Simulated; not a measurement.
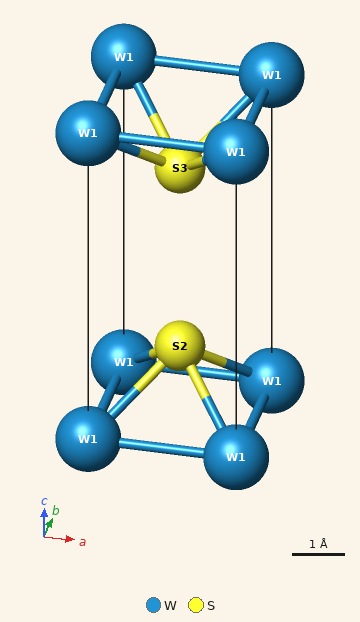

*The structure as given in the input (ball-and-stick view of the cell of the calculation, seen at an oblique angle; atoms are numbered from 1 in the order of the input).*

**Geometry relaxation of WS$_{2}$ (part 1 of 2)**

System: WS$_{2}$ (P4/mmm, 3 atoms in the cell).
Method: DFT, r2SCAN, plane waves, PAW, no spin polarisation.

The structure was made by a generator, so it may or may not be a known phase. Figures and captions count atoms from 1; the log counts them from 0 in places.

**Output**
```
Engine: dft, aarch64-unknown-linux-gnu
Pseudopotentials: kind: paw
Pseudopotential: W, paw, valence charge 14, recommended cutoff 500 eV (meta_gga), W.paw
Pseudopotential: S, paw, valence charge 6, recommended cutoff 500 eV (meta_gga), S.paw
Functional definition: r2SCAN
  parameter k0 = 0.174
  parameter k1 = 0.065
  parameter a1 = 4.9479
  exchange = r2scan_x(k0 = k0, k1 = k1, a1 = a1)
  correlation = r2scan_c
Crystal: 3 atoms, lattice volume = 60.950 Å³
Basis set: ecut = 500 eV, 1561 PW (Γ), exchange–correlation on 96×96×216 points (64 copies of the dense FFT grid, shifted against one another)
Bands: 17, of which v1, the nominal top of the filled ones, is band 13 counted from 1 (12 counted from 0)
Symmetry: 16 space group operations
Space group: P4/mmm (ITA 123), of the structure as read, at distance tolerance 3.9e-5 Å
k-points: 225 of 2048
Non-local potential: W, projectors of the file, l = 0: 3, l = 1: 2, l = 2: 2, l = 3: 1
Non-local potential: S, projectors of the file, l = 0: 2, l = 1: 2, l = 2: 2
PAW form: soft (Blöchl's): semilocal exchange-correlation on the pseudo side does not see the compensation charge
PAW frozen core: W, regenerated for the run's functional (the file was generated under x = pbe(κ = 0.804, μ = 0.2195149727645171), c = pbe(β = 0.06672455060314922))
PAW frozen core: S, regenerated for the run's functional (the file was generated under x = pbe(κ = 0.804, μ = 0.2195149727645171), c = pbe(β = 0.06672455060314922))
PAW one-centre angular grid: W, 590 points (default); XC on 160 Gauss nodes
PAW one-centre angular grid: S, 302 points (default); XC on 160 Gauss nodes
Initial density: superposition of atomic densities (neutral atoms: chi_scale 0, normalization atom), corrected by the library's trained network
Initial wavefunctions: pseudopotential atomic-orbital guess
Functional: x = r2scan, c = r2scan; τ floored in thin density (d = 2e-4 eV/Å³)
SCF iter   1: F=—  HF=-12209.964926 eV  |F-HF|=—  |Δ(HF+E_count)|=         —  Δρ=6.48e-3  dr2=2.64e-2  dr2_τ=6.43e-2  ethr=1.77e-3  ⟨swp⟩=6.6  Hψ=23412  notcnv=0
preconditioner: auto → LDOS  [metal: Δε(μ)=0.031 eV  Ē_g=9.002 eV  σ=0.100 eV  W_gap=0.17  n_scr=16 (ndim 8)  ℏωp=20.2 eV  f_vac=0.158  D(μ)=0.46/eV (n_scr^D=2)  β→1.0]
SCF iter   2: F=—  HF=-12210.042431 eV  |F-HF|=—  |Δ(HF+E_count)|=   7.75e-2  Δρ=5.09e-3  dr2=6.44e-2  dr2_τ=1.37e-3  ethr=1.02e-4  ⟨swp⟩=2.6  Hψ=10343  notcnv=0  defer=5
SCF iter   3: F=—  HF=-12210.030766 eV  |F-HF|=—  |Δ(HF+E_count)|=   1.17e-2  Δρ=1.22e-3  dr2=2.64e-3  dr2_τ=3.08e-4  ethr=1.02e-4  ⟨swp⟩=2.1  Hψ=6370  notcnv=0  defer=5
SCF iter   4: F=—  HF=-12210.030568 eV  |F-HF|=—  |Δ(HF+E_count)|=   1.99e-4  Δρ=5.05e-4  dr2=2.33e-4  dr2_τ=4.25e-5  ethr=1.02e-5  ⟨swp⟩=2.2  Hψ=5874  notcnv=0  defer=5
SCF iter   5: F=—  HF=-12210.030542 eV  |F-HF|=—  |Δ(HF+E_count)|=   2.53e-5  Δρ=1.49e-4  dr2=1.75e-5  dr2_τ=2.96e-6  ethr=8.96e-7  ⟨swp⟩=2.0  Hψ=5848  notcnv=0  defer=5
SCF iter   6: F=—  HF=-12210.030541 eV  |F-HF|=—  |Δ(HF+E_count)|=   8.52e-7  Δρ=3.35e-5  dr2=7.50e-7  dr2_τ=1.00e-8  ethr=6.73e-8  ⟨swp⟩=2.0  Hψ=5551  notcnv=0  defer=5
SCF iter   7: F=-12210.030541 eV  HF=-12210.030541 eV  |F-HF|=1.38e-8  |Δ(HF+E_count)|=   4.14e-8  Δρ=6.62e-6  dr2=3.41e-8  dr2_τ=1.31e-9  ethr=3.85e-10  ⟨swp⟩=7.7  Hψ=20960  notcnv=0
SCF 1 converged in 7 iterations: F = -12210.030541 eV  dr2 = 3.41e-8
  greatest PAW one-centre occupation: 0.999 electrons in one spin orbital (limit 2), on the W atom at site 0 (counted from 0), in its partial waves of l = 0
relax step   1: F+E_penalty+E_count = -12210.03054147 eV  Δ(F+E_penalty+E_count) = +0.000e0 eV  max|allowed force component| = 2.127e-1 eV/Å  Δτ_max = 0.0000 Å  P = -1.414 GPa  Ω = 60.950 Å³  (7 SCF iters, dr2 threshold 1.00e-7 eV, accepted)
Crystal: 3 atoms, lattice volume = 60.462 Å³
Initial density: handed on by an earlier stage of this run
Initial wavefunctions: those handed on with the density
iter 1 solved again at ethr=4.23e-6 eV; its pass at ethr=3.10e-3 eV (dr2=1.10e-3 eV) is discarded
SCF iter   1: F=—  HF=-12210.028261 eV  |F-HF|=—  |Δ(HF+E_count)|=         —  Δρ=1.32e-3  dr2=1.24e-3  dr2_τ=3.83e-3  ethr=4.23e-6  ⟨swp⟩=3.0  Hψ=25372  notcnv=0
preconditioner: auto → LDOS  [metal: Δε(μ)=0.042 eV  Ē_g=9.075 eV  σ=0.100 eV  W_gap=0.23  n_scr=16 (ndim 8)  ℏωp=20.3 eV  f_vac=0.160  D(μ)=0.43/eV (n_scr^D=2)  β→1.0]
SCF iter   2: F=—  HF=-12210.031769 eV  |F-HF|=—  |Δ(HF+E_count)|=   3.51e-3  Δρ=1.62e-3  dr2=3.77e-3  dr2_τ=2.93e-4  ethr=4.23e-6  ⟨swp⟩=2.5  Hψ=6991  notcnv=0  recentre
SCF iter   3: F=—  HF=-12210.031135 eV  |F-HF|=—  |Δ(HF+E_count)|=   6.34e-4  Δρ=3.85e-4  dr2=5.45e-5  dr2_τ=2.10e-6  ethr=4.23e-6  ⟨swp⟩=2.3  Hψ=5898  notcnv=0
SCF iter   4: F=—  HF=-12210.031172 eV  |F-HF|=—  |Δ(HF+E_count)|=   3.69e-5  Δρ=2.31e-4  dr2=4.41e-5  dr2_τ=2.56e-6  ethr=2.10e-7  ⟨swp⟩=3.0  Hψ=8417  notcnv=0
SCF iter   5: F=—  HF=-12210.031162 eV  |F-HF|=—  |Δ(HF+E_count)|=   1.02e-5  Δρ=1.02e-4  dr2=1.36e-5  dr2_τ=4.58e-7  ethr=1.70e-7  ⟨swp⟩=2.0  Hψ=5335  notcnv=0
SCF iter   6: F=—  HF=-12210.031160 eV  |F-HF|=—  |Δ(HF+E_count)|=   1.70e-6  Δρ=2.78e-5  dr2=7.84e-7  dr2_τ=4.05e-8  ethr=5.23e-8  ⟨swp⟩=2.0  Hψ=5254  notcnv=0
SCF iter   7: F=-12210.031160 eV  HF=-12210.031160 eV  |F-HF|=7.15e-10  |Δ(HF+E_count)|=   6.18e-8  Δρ=2.51e-6  dr2=2.92e-9  dr2_τ=2.86e-10  ethr=1.15e-9  ⟨swp⟩=7.0  Hψ=19538  notcnv=0
SCF 2 converged in 7 iterations: F = -12210.031160 eV  dr2 = 2.92e-9
relax step   2: F+E_penalty+E_count = -12210.03115976 eV  Δ(F+E_penalty+E_count) = -6.183e-4 eV  max|allowed force component| = 2.401e-1 eV/Å  Δτ_max = 0.0135 Å  P = +0.467 GPa  Ω = 60.462 Å³  energy of the carried Pulay correction = +1.157e-4 eV  (7 SCF iters, dr2 threshold 3.00e-7 eV, accepted)
Crystal: 3 atoms, lattice volume = 60.100 Å³
Basis set: ecut = 500 eV, 1537 PW (Γ), exchange–correlation on 96×96×216 points (64 copies of the dense FFT grid, shifted against one another)
iter 1 solved again at ethr=4.67e-6 eV; its pass at ethr=3.10e-3 eV (dr2=1.21e-3 eV) is discarded
SCF iter   1: F=—  HF=-12210.033287 eV  |F-HF|=—  |Δ(HF+E_count)|=         —  Δρ=1.03e-3  dr2=1.10e-3  dr2_τ=2.22e-3  ethr=4.67e-6  ⟨swp⟩=2.3  Hψ=23891  notcnv=0
preconditioner: auto → LDOS  [metal: Δε(μ)=0.026 eV  Ē_g=9.052 eV  σ=0.100 eV  W_gap=0.14  n_scr=16 (ndim 8)  ℏωp=20.3 eV  f_vac=0.151  D(μ)=0.44/eV (n_scr^D=2)  β→1.0]
SCF iter   2: F=—  HF=-12210.035072 eV  |F-HF|=—  |Δ(HF+E_count)|=   1.79e-3  Δρ=1.11e-3  dr2=3.27e-3  dr2_τ=1.00e-4  ethr=4.23e-6  ⟨swp⟩=3.6  Hψ=8087  notcnv=0  recentre
SCF iter   3: F=—  HF=-12210.034479 eV  |F-HF|=—  |Δ(HF+E_count)|=   5.93e-4  Δρ=4.16e-4  dr2=9.11e-5  dr2_τ=2.72e-6  ethr=4.23e-6  ⟨swp⟩=2.2  Hψ=5606  notcnv=0
SCF iter   4: F=—  HF=-12210.034494 eV  |F-HF|=—  |Δ(HF+E_count)|=   1.51e-5  Δρ=5.46e-5  dr2=5.23e-6  dr2_τ=1.33e-7  ethr=3.50e-7  ⟨swp⟩=2.0  Hψ=5676  notcnv=0
SCF iter   5: F=—  HF=-12210.034494 eV  |F-HF|=—  |Δ(HF+E_count)|=   1.31e-7  Δρ=1.92e-5  dr2=7.28e-7  dr2_τ=1.05e-8  ethr=2.01e-8  ⟨swp⟩=2.4  Hψ=5784  notcnv=0
SCF iter   6: F=-12210.034494 eV  HF=-12210.034494 eV  |F-HF|=1.09e-8  |Δ(HF+E_count)|=   1.42e-8  Δρ=5.32e-6  dr2=2.14e-8  dr2_τ=2.74e-9  ethr=1.15e-9  ⟨swp⟩=7.1  Hψ=18729  notcnv=0
SCF 3 converged in 6 iterations: F = -12210.034494 eV  dr2 = 2.14e-8
relax step   3: F+E_penalty+E_count = -12210.03449422 eV  Δ(F+E_penalty+E_count) = -3.334e-3 eV  max|allowed force component| = 5.717e-3 eV/Å  Δτ_max = 0.0165 Å  P = +0.111 GPa  Ω = 60.100 Å³  energy of the carried Pulay correction = +2.023e-4 eV  (6 SCF iters, dr2 threshold 3.00e-7 eV, accepted)
Crystal: 3 atoms, lattice volume = 59.878 Å³
iter 1 solved again at ethr=3.53e-7 eV; its pass at ethr=3.10e-3 eV (dr2=9.18e-5 eV) is discarded
SCF iter   1: F=—  HF=-12210.034115 eV  |F-HF|=—  |Δ(HF+E_count)|=         —  Δρ=4.90e-4  dr2=1.03e-4  dr2_τ=8.79e-4  ethr=3.53e-7  ⟨swp⟩=3.7  Hψ=26952  notcnv=0
preconditioner: auto → LDOS  [metal: Δε(μ)=0.011 eV  Ē_g=9.047 eV  σ=0.100 eV  W_gap=0.06  n_scr=16 (ndim 8)  ℏωp=20.4 eV  f_vac=0.149  D(μ)=0.44/eV (n_scr^D=2)  β→1.0]
SCF iter   2: F=—  HF=-12210.034939 eV  |F-HF|=—  |Δ(HF+E_count)|=   8.23e-4  Δρ=3.12e-4  dr2=1.31e-4  dr2_τ=3.44e-6  ethr=3.53e-7  ⟨swp⟩=3.5  Hψ=8627  notcnv=0
SCF iter   3: F=—  HF=-12210.034916 eV  |F-HF|=—  |Δ(HF+E_count)|=   2.29e-5  Δρ=1.05e-4  dr2=1.06e-5  dr2_τ=1.33e-6  ethr=3.53e-7  ⟨swp⟩=2.0  Hψ=5357  notcnv=0
SCF iter   4: F=—  HF=-12210.034916 eV  |F-HF|=—  |Δ(HF+E_count)|=   6.96e-7  Δρ=5.41e-5  dr2=5.16e-6  dr2_τ=3.06e-7  ethr=4.07e-8  ⟨swp⟩=2.4  Hψ=6157  notcnv=0
SCF iter   5: F=—  HF=-12210.034916 eV  |F-HF|=—  |Δ(HF+E_count)|=   4.96e-7  Δρ=1.27e-5  dr2=2.85e-7  dr2_τ=2.76e-9  ethr=1.99e-8  ⟨swp⟩=2.0  Hψ=4846  notcnv=0
SCF iter   6: F=-12210.034916 eV  HF=-12210.034916 eV  |F-HF|=1.03e-8  |Δ(HF+E_count)|=   2.98e-8  Δρ=3.52e-6  dr2=1.34e-8  dr2_τ=3.89e-10  ethr=5.73e-10  ⟨swp⟩=6.6  Hψ=18222  notcnv=0
SCF 4 converged in 6 iterations: F = -12210.034916 eV  dr2 = 1.34e-8
relax step   4: F+E_penalty+E_count = -12210.03491594 eV  Δ(F+E_penalty+E_count) = -4.217e-4 eV  max|allowed force component| = 3.007e-3 eV/Å  Δτ_max = 0.0070 Å  P = -0.050 GPa  Ω = 59.878 Å³  energy of the carried Pulay correction = +2.556e-4 eV  (6 SCF iters, dr2 threshold 1.49e-7 eV, accepted)
Crystal: 3 atoms, lattice volume = 59.445 Å³
Basis set: ecut = 500 eV, 1505 PW (Γ), exchange–correlation on 96×96×216 points (64 copies of the dense FFT grid, shifted against one another)
iter 1 solved again at ethr=1.32e-6 eV; its pass at ethr=3.10e-3 eV (dr2=3.44e-4 eV) is discarded
SCF iter   1: F=—  HF=-12210.033278 eV  |F-HF|=—  |Δ(HF+E_count)|=         —  Δρ=7.50e-4  dr2=4.11e-4  dr2_τ=2.27e-3  ethr=1.32e-6  ⟨swp⟩=3.2  Hψ=26664  notcnv=0
preconditioner: auto → LDOS  [metal: Δε(μ)=0.021 eV  Ē_g=9.048 eV  σ=0.100 eV  W_gap=0.12  n_scr=16 (ndim 8)  ℏωp=20.4 eV  f_vac=0.140  D(μ)=0.44/eV (n_scr^D=2)  β→1.0]
SCF iter   2: F=—  HF=-12210.035535 eV  |F-HF|=—  |Δ(HF+E_count)|=   2.26e-3  Δρ=7.85e-4  dr2=1.25e-3  dr2_τ=4.62e-5  ethr=1.32e-6  ⟨swp⟩=3.6  Hψ=8754  notcnv=0  recentre
SCF iter   3: F=—  HF=-12210.035319 eV  |F-HF|=—  |Δ(HF+E_count)|=   2.17e-4  Δρ=3.26e-4  dr2=3.66e-5  dr2_τ=1.95e-6  ethr=1.32e-6  ⟨swp⟩=2.0  Hψ=5436  notcnv=0
SCF iter   4: F=—  HF=-12210.035339 eV  |F-HF|=—  |Δ(HF+E_count)|=   1.98e-5  Δρ=1.21e-4  dr2=1.10e-5  dr2_τ=8.54e-7  ethr=1.41e-7  ⟨swp⟩=2.0  Hψ=6232  notcnv=0
SCF iter   5: F=—  HF=-12210.035336 eV  |F-HF|=—  |Δ(HF+E_count)|=   2.99e-6  Δρ=3.95e-5  dr2=2.11e-6  dr2_τ=8.52e-8  ethr=4.25e-8  ⟨swp⟩=2.1  Hψ=5663  notcnv=0
SCF iter   6: F=—  HF=-12210.035335 eV  |F-HF|=—  |Δ(HF+E_count)|=   2.15e-7  Δρ=2.30e-5  dr2=5.52e-7  dr2_τ=1.77e-8  ethr=8.12e-9  ⟨swp⟩=2.1  Hψ=5152  notcnv=0
SCF iter   7: F=-12210.035335 eV  HF=-12210.035335 eV  |F-HF|=1.61e-8  |Δ(HF+E_count)|=   6.15e-8  Δρ=4.82e-6  dr2=2.41e-8  dr2_τ=9.06e-10  ethr=3.03e-10  ⟨swp⟩=5.0  Hψ=21086  notcnv=0
SCF 5 converged in 7 iterations: F = -12210.035335 eV  dr2 = 2.41e-8
relax step   5: F+E_penalty+E_count = -12210.03533530 eV  Δ(F+E_penalty+E_count) = -4.194e-4 eV  max|allowed force component| = 3.694e-4 eV/Å  Δτ_max = 0.0104 Å  P = -0.024 GPa  Ω = 59.445 Å³  energy of the carried Pulay correction = +3.600e-4 eV  (7 SCF iters, dr2 threshold 7.89e-8 eV, accepted)
Crystal: 3 atoms, lattice volume = 59.078 Å³
Basis set: ecut = 500 eV, 1489 PW (Γ), exchange–correlation on 96×96×216 points (64 copies of the dense FFT grid, shifted against one another)
iter 1 solved again at ethr=1.02e-6 eV; its pass at ethr=3.10e-3 eV (dr2=2.66e-4 eV) is discarded
SCF iter   1: F=—  HF=-12210.033918 eV  |F-HF|=—  |Δ(HF+E_count)|=         —  Δρ=6.42e-4  dr2=3.11e-4  dr2_τ=1.64e-3  ethr=1.02e-6  ⟨swp⟩=3.3  Hψ=26784  notcnv=0
preconditioner: auto → LDOS  [metal: Δε(μ)=0.019 eV  Ē_g=9.049 eV  σ=0.100 eV  W_gap=0.11  n_scr=16 (ndim 8)  ℏωp=20.5 eV  f_vac=0.136  D(μ)=0.45/eV (n_scr^D=2)  β→1.0]
SCF iter   2: F=—  HF=-12210.035648 eV  |F-HF|=—  |Δ(HF+E_count)|=   1.73e-3  Δρ=6.95e-4  dr2=9.79e-4  dr2_τ=3.69e-5  ethr=1.02e-6  ⟨swp⟩=3.6  Hψ=8646  notcnv=0  recentre
SCF iter   3: F=—  HF=-12210.035479 eV  |F-HF|=—  |Δ(HF+E_count)|=   1.69e-4  Δρ=2.82e-4  dr2=2.73e-5  dr2_τ=1.41e-6  ethr=1.02e-6  ⟨swp⟩=2.0  Hψ=5433  notcnv=0
SCF iter   4: F=—  HF=-12210.035491 eV  |F-HF|=—  |Δ(HF+E_count)|=   1.17e-5  Δρ=1.10e-4  dr2=9.09e-6  dr2_τ=6.96e-7  ethr=1.05e-7  ⟨swp⟩=2.0  Hψ=6235  notcnv=0
SCF iter   5: F=—  HF=-12210.035493 eV  |F-HF|=—  |Δ(HF+E_count)|=   1.52e-6  Δρ=3.63e-5  dr2=1.76e-6  dr2_τ=6.66e-8  ethr=3.50e-8  ⟨swp⟩=2.1  Hψ=5620  notcnv=0
SCF iter   6: F=—  HF=-12210.035492 eV  |F-HF|=—  |Δ(HF+E_count)|=   1.76e-7  Δρ=2.11e-5  dr2=4.65e-7  dr2_τ=1.49e-8  ethr=6.77e-9  ⟨swp⟩=2.2  Hψ=5147  notcnv=0
SCF iter   7: F=—  HF=-12210.035492 eV  |F-HF|=—  |Δ(HF+E_count)|=   5.23e-8  Δρ=3.93e-6  dr2=1.64e-8  dr2_τ=5.99e-10  ethr=1.79e-9  ⟨swp⟩=2.6  Hψ=6307  notcnv=0
SCF iter   8: F=-12210.035492 eV  HF=-12210.035492 eV  |F-HF|=1.71e-10  |Δ(HF+E_count)|=  8.80e-10  Δρ=5.82e-7  dr2=2.57e-10  dr2_τ=4.89e-12  ethr=5.19e-11  ⟨swp⟩=5.8  Hψ=16530  notcnv=0
SCF 6 converged in 8 iterations: F = -12210.035492 eV  dr2 = 2.57e-10
relax step   6: F+E_penalty+E_count = -12210.03549231 eV  Δ(F+E_penalty+E_count) = -1.570e-4 eV  max|allowed force component| = 1.431e-3 eV/Å  Δτ_max = 0.0089 Å  P = +0.011 GPa  Ω = 59.078 Å³  energy of the carried Pulay correction = +4.492e-4 eV  (8 SCF iters, dr2 threshold 1.35e-8 eV, accepted)
Basis set: ecut = 500 eV, 1489 PW (Γ), exchange–correlation on 96×96×200 points (64 copies of the dense FFT grid, shifted against one another)
Initial wavefunctions: pseudopotential atomic-orbital guess (no wavefunctions were taken with the density)
iter 1 solved again at ethr=1.01e-6 eV; its pass at ethr=3.10e-3 eV (dr2=2.63e-4 eV) is discarded
```

The run behind this (3 atoms in its input) took 4 min on one thread of Arm Neoverse V1, with a peak memory of 0.67 GiB. Command: `dft run input.yaml --threads 1 --pin off --max-ram 2048MiB --backend cpu --events-out ev --progress --plain --runs-dir out`. The host was shared, so the time is rough. The program was a development build.
